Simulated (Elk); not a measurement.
# A spectrum of AgBr on a coarse and a fine mesh

AgBr in the cubic space group Fm3̄m, with a = 5.740 Å. Two runs with PBEsol in Elk differ in the mesh of k-points alone. The plot shows ε₂, with Lorentzian lines of 0.20 eV full width.

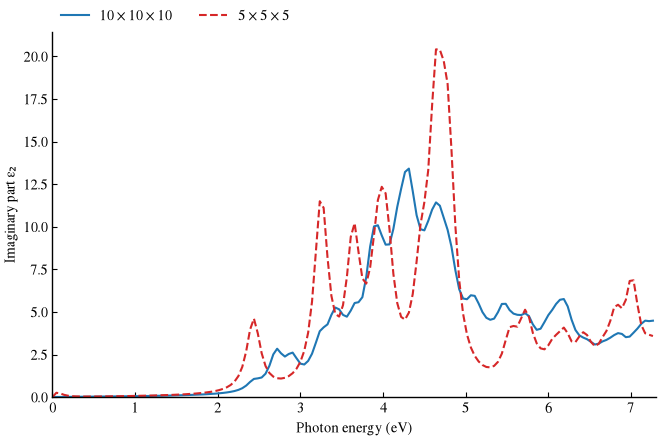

The two curves differ by up to 45 % of the tallest peak. The coarse mesh has peaks at 2.4, 3.3, 3.6 and 4.7 eV where the fine one gives less than two thirds of the height. With few points each transition shows as a line of its own, so such peaks belong largely to the sampling, not to the crystal. The finer curve still shows ripples too, so it isn't settled either. The dielectric constant ε∞ changes as well, from 7.45 to 6.61.

Unless a measurement is named, the values are calculated.

Wall times in the study that this comes from, which may hold more runs than are used here (Elk, PBEsol, LAPW, AgBr, 2 atoms), all on 4 threads of Arm Neoverse V1, shared host:

| run | k-mesh | wall time |
| --- | --- | --- |
| SCF | 10×10×10 | 11 s |
| independent-particle spectrum | 10×10×10 | 1.5 s |
| SCF | 5×5×5 | 4.6 s |
| independent-particle spectrum | 5×5×5 | 0.46 s |

Each time is that of one step. Some steps read the files of earlier runs, which need not all be listed here.
